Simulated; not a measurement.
SnAs: single-point calculation

- system: SnAs (2 atoms in the cell)
- method: DFT, RPBE, plane waves, PAW, no spin polarisation

The structure derives from an entry of the Crystallography Open Database. Figures and captions count atoms from 1; the log counts them from 0 in places.

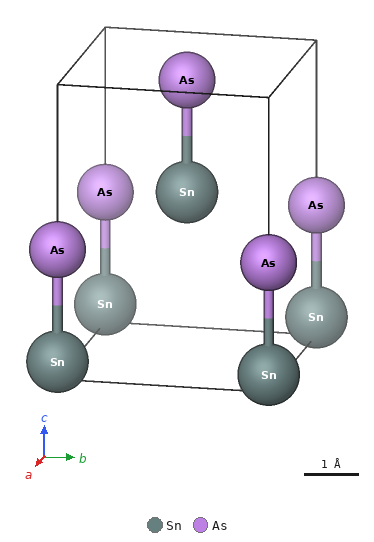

Fig. 1: The structure as given in the input (ball-and-stick view of the cell 2 times as large as that of the calculation, set on its symmetry axes, seen slightly off an axis). An atom can appear more than once, as a periodic image. Near neighbours in the periodic cell (some may lie outside the picture): Sn has 1 As at 2.16 Å; As has 1 Sn at 2.16 Å.

The input
```yaml
crystal:
  lattice:
    - [0.0, 2.8405, 2.8405]
    - [2.8405, 0.0, 2.8405]
    - [2.8405, 2.8405, 0.0]
  atoms:
    - { symbol: Sn, position: [-0.06, -0.06, 0.06] }
    - { symbol: As, position: [0.56, 0.56, 0.44] }
kpoints:
  mp_grid: { grid: [9, 9, 9] }
scf:
  occupations: { method: fermi_dirac, width: 0.05 }
hamiltonian:
  xc: rpbe
  pseudopotentials: { kind: paw }
output:
  forces: true
  stress: true
  eigenvalues: true
  populations: true
  write_density: true
  write_potential: true
  elf: true
  volumetric_format: npy
basis:
  ecutwfc: "450 eV"
```

Hardware: 1 thread of Arm Neoverse V1, 112 GiB of memory available, shared host.

Run as:
```bash
dft run input.yaml --threads 1 --pin off --max-ram 2048MiB --backend cpu --events-out ev --progress --plain --runs-dir out
```

What the program printed
```
Engine: dft, aarch64-unknown-linux-gnu
Pseudopotentials: kind: paw
Pseudopotential: Sn, paw, valence charge 14, recommended cutoff 420 eV (normal), Sn.paw
Pseudopotential: As, paw, valence charge 15, recommended cutoff 420 eV (normal), As.paw
Functional definition: RPBE
  parameter kappa = 0.804
  parameter beta = 0.06672455060314922
  exchange = rpbe_x(kappa = kappa, mu = beta*pi^2/3)
  correlation = pbe_c(beta = beta)
Crystal: 2 atoms, lattice volume = 45.837 Å³
Basis set: ecut = 450 eV, 965 PW (Γ), exchange–correlation on 60×60×60 points (8 copies of the dense FFT grid, shifted against one another)
Bands: 19, of which v1, the nominal top of the filled ones, is band 15 counted from 1 (14 counted from 0)
Symmetry: 8 space group operations
Space group: I4mm (ITA 107), of the structure as read, at distance tolerance 3.6e-5 Å
k-points: 75 of 729 (time reversal used)
Non-local potential: Sn, projectors of the file, l = 0: 2, l = 1: 2, l = 2: 2, l = 3: 2
Non-local potential: As, projectors of the file, l = 0: 2, l = 1: 2, l = 2: 3, l = 3: 1
PAW form: soft (Blöchl's): semilocal exchange-correlation on the pseudo side does not see the compensation charge
PAW frozen core: Sn, regenerated for the run's functional, and the local potential with it (the file was generated under x = pbe(κ = 0.804, μ = 0.2195149727645171), c = pbe(β = 0.06672455060314922))
PAW frozen core: As, regenerated for the run's functional, and the local potential with it (the file was generated under x = pbe(κ = 0.804, μ = 0.2195149727645171), c = pbe(β = 0.06672455060314922))
PAW one-centre angular grid: Sn, 590 points (default); XC on 64 Gauss nodes
PAW one-centre angular grid: As, 590 points (default); XC on 64 Gauss nodes
Initial density: superposition of atomic densities (neutral atoms: chi_scale 0, normalization atom), corrected by the library's trained network
Initial wavefunctions: pseudopotential atomic-orbital guess
Functional: x = rpbe, c = pbe(β = 0.06672455060314922)
SCF iter   1: F=—  HF=-10893.062614 eV  |F-HF|=—  |Δ(HF+E_count)|=         —  Δρ=3.12e-3  dr2=2.63e-3  ethr=1.77e-3  ⟨swp⟩=6.1  Hψ=7906  notcnv=0
preconditioner: auto → Kerker (q_TF=auto, 2.528 Å⁻¹)  [metal: Δε(μ)=0.076 eV  Ē_g=18.937 eV  σ=0.050 eV  W_gap=0.36  n_scr=14 (ndim 8)  ℏωp=23.9 eV  f_vac=0.000  D(μ)=0.69/eV (n_scr^D=0)]
SCF iter   2: F=—  HF=-10893.062283 eV  |F-HF|=—  |Δ(HF+E_count)|=   3.31e-4  Δρ=1.80e-3  dr2=9.66e-4  ethr=9.07e-6  ⟨swp⟩=2.0  Hψ=3202  notcnv=0
SCF iter   3: F=—  HF=-10893.062403 eV  |F-HF|=—  |Δ(HF+E_count)|=   1.21e-4  Δρ=5.53e-4  dr2=1.20e-4  ethr=3.33e-6  ⟨swp⟩=2.0  Hψ=2507  notcnv=0
SCF iter   4: F=—  HF=-10893.062376 eV  |F-HF|=—  |Δ(HF+E_count)|=   2.72e-5  Δρ=1.49e-4  dr2=1.13e-5  ethr=4.14e-7  ⟨swp⟩=2.0  Hψ=2515  notcnv=0
SCF iter   5: F=—  HF=-10893.062380 eV  |F-HF|=—  |Δ(HF+E_count)|=   3.33e-6  Δρ=5.18e-5  dr2=1.42e-6  ethr=3.90e-8  ⟨swp⟩=3.0  Hψ=2505  notcnv=0
SCF iter   6: F=-10893.062380 eV  HF=-10893.062380 eV  |F-HF|=6.87e-8  |Δ(HF+E_count)|=   5.60e-8  Δρ=1.35e-5  dr2=9.69e-8  ethr=3.45e-10  ⟨swp⟩=8.7  Hψ=10830  notcnv=0
SCF 1 converged in 6 iterations: F = -10893.062380 eV  dr2 = 9.69e-8
  greatest PAW one-centre occupation: 0.999 electrons in one spin orbital (limit 2), on the As atom at site 1 (counted from 0), in its partial waves of l = 2
```

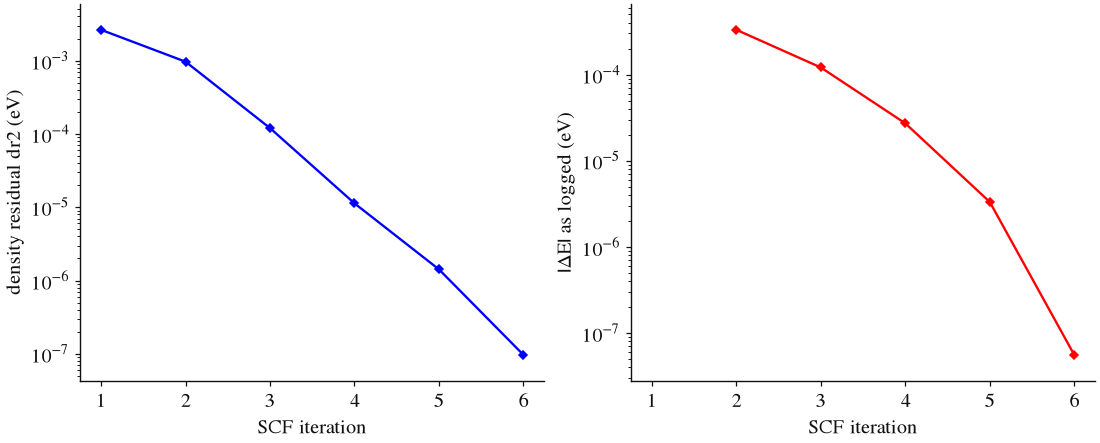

Fig. 2: Convergence of the self-consistent field: density residual dr2 and size of the energy change against the SCF iteration. The residual falls at every step.

```
SCF converged after 6 iterations
Free energy (F): -10893.062380 eV
Harris-Foulkes:  -10893.062380 eV  (|F-HF|=6.87e-8)
Internal energy: -10893.056534 eV  (E = F + TS)
E sigma→0 (E₀):  -10893.059457 eV
Entropy (-TS):   -0.005845 eV (-2.923 meV/atom)
Fermi energy:    11.511260 eV
--- Per-component energies (eV) ---
  E_band       = -291.789948
  E_kinetic    = 294.805978
  E_local      = -2583.064213  (includes V_loc(G=0)·N_el)
  E_nonlocal   = -704.593373
  E_hartree    = 1500.033578
  E_xc         = -464.482738
  E_vxc        = -177.340588  (∫ρ·V_xc dr)
  E_paw        = -5985.439723  (= ΣΔE_a)
  E_vpaw       = -121.668975  (= ΣTr[D̂ρ^β])
  E_aug_tail   = 0.000009  (compensation charges beyond the density's cutoff)
  E_ewald      = -2950.108174
  E_core_change = -0.207878  (= ΣΔE_core)
  E_smearing   = -0.005845  (= −TS)
  E_closure    = -0.000000  (closes the sum)
  Σ components = -10893.062380   (vs F -10893.062380, Δ=0.00e0)
--- Forces (eV/Å), atoms counted from 1 ---
  atom   1  Sn     0.00000000     0.00000000     8.60679053
  atom   2  As     0.00000000     0.00000000    -8.60672965
  max |Σ_I F_I| component: 6.09e-5 eV/Å
--- Stress (GPa, compression-positive) ---
        1.231051       0.000000       0.000000
        0.000000       1.231051       0.000000
        0.000000       0.000000      70.419907
  P = ⅓ Tr σ = 24.2940 GPa (242.940 kbar)
--- Band table (eV; the first three rows and the last of 75) ---
  k-point 0: bands = ["-24.1963", "-24.1381", "-24.1381", "-24.1017", "-24.0993", "-10.5315", "-10.3253", "-10.3253", "-10.2656", "-10.2606", "-2.2930", "9.3802", "9.5479", "10.9036", "10.9036", "14.5576", "14.5576", "17.6830", "18.5275"]
  k-point 1: bands = ["-24.1962", "-24.1380", "-24.1380", "-24.1016", "-24.0992", "-10.5338", "-10.3238", "-10.3229", "-10.2641", "-10.2611", "-2.1508", "7.9934", "9.8651", "10.8103", "11.4840", "14.5572", "14.6227", "17.6230", "17.8421"]
  k-point 2: bands = ["-24.1960", "-24.1378", "-24.1377", "-24.1015", "-24.0991", "-10.5399", "-10.3203", "-10.3177", "-10.2614", "-10.2603", "-1.7403", "6.2295", "9.7878", "10.6186", "11.9232", "14.3259", "14.7851", "16.6682", "17.9176"]
  k-point 74: bands = ["-24.1963", "-24.1363", "-24.1362", "-24.1007", "-24.0999", "-10.5883", "-10.2850", "-10.2839", "-10.2770", "-10.2477", "0.5770", "3.3590", "7.2031", "8.1290", "9.4222", "14.6856", "18.8314", "19.1494", "20.6071"]
--- Löwdin populations: 2 sites ---
  site symbol       q [e]
     0     Sn     13.6235
     1     As     15.2921
  spilling = 0.002911 (of n_electrons = 29.000000)
```

File populations.tsv
```
# site	symbol	l	j	q
# orbitals = lowdin
# n_electrons = 29.000000
# spilling = 0.002911
0	Sn	0_5S	-	1.448277
0	Sn	1_5P	-	2.188697
0	Sn	2_4D	-	9.986567
1	As	0_4S	-	1.609443
1	As	1_4P	-	3.685966
1	As	2_3D	-	9.996642
```

File rho_z.tsv
```
# z_ang	rho[e/angstrom^3]
# format = dft-planar-average/11
# lattice	0.000000000	2.840500000	2.840500000
# lattice	2.840500000	0.000000000	2.840500000
# lattice	2.840500000	2.840500000	0.000000000
# sites	2
# site	50	0.000000000	0.000000000	-0.340860000
# site	33	2.840500000	2.840500000	3.181360000
0.000000	8.340216e-1
0.133902	9.454570e-1
0.267805	9.836642e-1
0.401707	9.401653e-1
0.535610	8.343008e-1
0.669512	7.030299e-1
0.803415	5.850007e-1
0.937317	5.109408e-1
1.071220	5.042623e-1
1.205122	5.836778e-1
1.339025	7.542571e-1
1.472927	9.857842e-1
1.606829	1.201394e0
1.740732	1.304986e0
1.874634	1.240690e0
2.008537	1.033376e0
2.142439	7.686296e-1
2.276342	5.324375e-1
2.410244	3.669432e-1
2.544147	2.697657e-1
2.678049	2.187878e-1
2.811952	1.935478e-1
2.945854	1.827595e-1
3.079756	1.833839e-1
3.213659	1.978675e-1
3.347561	2.320759e-1
3.481464	2.939177e-1
3.615366	3.907356e-1
3.749269	5.236928e-1
3.883171	6.808259e-1
```

File v_z.tsv
```
# z_ang	v_es[eV]	v_tot[eV]
# format = dft-planar-average/11
# xc	rpbe
# density_cutoff_ev	1800
# datasets	Sn=:simpson_from_first_knot:soft:shift=270296	As=:simpson_from_first_knot:soft:shift=666215
# lattice	0.000000000	2.840500000	2.840500000
# lattice	2.840500000	0.000000000	2.840500000
# lattice	2.840500000	2.840500000	0.000000000
# sites	2
# site	50	0.000000000	0.000000000	-0.340860000
# site	33	2.840500000	2.840500000	3.181360000
0.000000	9.874838e0	-1.579359e0
0.133902	1.010842e1	-1.744162e0
0.267805	9.995841e0	-2.091505e0
0.401707	9.477091e0	-2.670010e0
0.535610	8.551688e0	-3.499833e0
0.669512	7.327428e0	-4.513036e0
0.803415	6.112836e0	-5.445672e0
0.937317	5.303622e0	-5.958982e0
1.071220	5.171703e0	-5.849064e0
1.205122	5.736414e0	-5.134879e0
1.339025	6.773236e0	-4.024558e0
1.472927	7.925989e0	-2.820953e0
1.606829	8.876252e0	-1.792438e0
1.740732	9.489976e0	-1.058998e0
1.874634	9.796505e0	-5.947490e-1
2.008537	9.860574e0	-3.300238e-1
2.142439	9.776312e0	-1.714614e-1
2.276342	9.672375e0	-1.883231e-3
2.410244	9.680950e0	2.882907e-1
2.544147	9.893785e0	7.536644e-1
2.678049	1.029973e1	1.361895e0
2.811952	1.074436e1	1.963400e0
2.945854	1.094188e1	2.273085e0
3.079756	1.067700e1	2.057546e0
3.213659	1.005542e1	1.380105e0
3.347561	9.389444e0	5.032178e-1
3.481464	8.934133e0	-3.286747e-1
3.615366	8.816958e0	-9.515542e-1
3.749269	9.029971e0	-1.316846e0
3.883171	9.447582e0	-1.484414e0
```

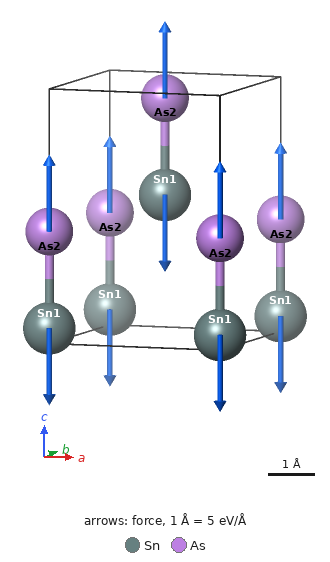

Fig. 3: Forces on the atoms as blue arrows (ball-and-stick view of the cell 2 times as large as that of the calculation, set on its symmetry axes, seen slightly off an axis; atoms are numbered from 1 in the order of the input). The largest act on Sn1 (8.61 eV/Å); As2 (8.61 eV/Å). The geometry is not a stationary point of this energy.

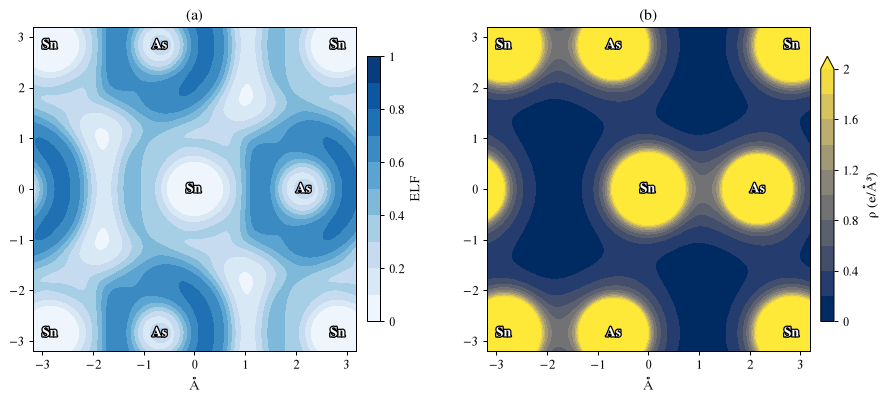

Fig. 4: (a) electron localisation function; (b) valence electron density on the (110) plane of the conventional cell. Sn–As (2.16 Å): ρ is about 0.89 e/Å³ halfway; the ELF is about 0.55 at the midpoint. Away from the nuclei the density in this plane falls to 0.07 e/Å³ at its lowest. Core electrons are frozen (PAW), so the fields are smoothed inside the atomic spheres.

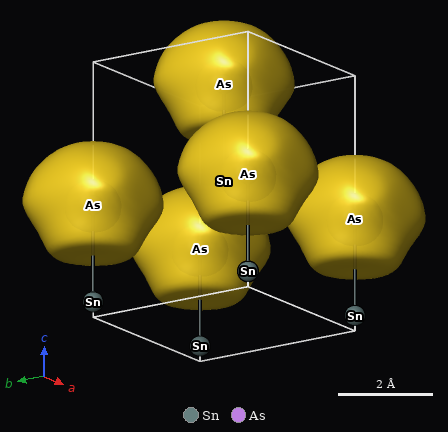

Fig. 5: Isosurface of the electron localisation function at 0.5 (yellow), seen at an oblique angle. Core shells and regions of very low density are left out. Sticks mark near contacts. The outline is the cell set on symmetry axes. Along the contacts the grid gives the following. Sn–As (2.16 Å): the ELF is about 0.55 at the midpoint.

Results in brief

```tsv
quantity	value
outcome	converged
space group (tolerance 0.01 Å)	I4mm (107)
electrons treated	29
free energy	−10893.0624 eV
Fermi energy	11.511 eV
pressure	24.29 GPa
largest force (length of the vector)	8.607 eV/Å
wall time	11 s
peak memory	0.38 GiB
```

Remarks

Settings chosen away from the usual ones: basis.ecutwfc = "450 eV", hamiltonian.xc = "rpbe".
